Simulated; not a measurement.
# Zone-centre vibrations of BAs

BAs in the cubic space group F4̄3m, a = 4.719 Å. The modes were computed with LDA by linear response (a plane-wave cutoff of 1088 eV and 12 × 12 × 12 k-points). Each line is drawn with a width of 8 cm⁻¹, chosen for the plot; the lines are those of transverse modes, and the longitudinal ones of polar modes lie higher.

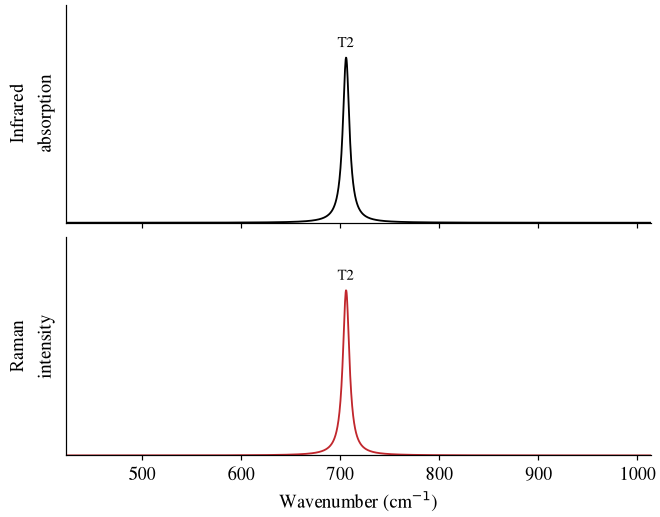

With two atoms in the primitive cell there are 3 optical modes. The two transverse ones lie at 706.2 cm⁻¹; the longitudinal one is lifted by its electric field. The crystal lacks a centre of inversion, which lets a mode appear in both spectra: 706 cm⁻¹. The vibrations raise the dielectric constant from 9.57 (electrons alone) to 9.70. By the Lyddane–Sachs–Teller relation the longitudinal partner of the single infrared mode then lies at 711 cm⁻¹.

Run time: 2 min on 4 threads of Intel Xeon at 2.70GHz, shared host (DFPT phonons and Raman tensors, LDA, BAs, 2 atoms, k-mesh 12×12×12, cutoff 1088.5 eV).
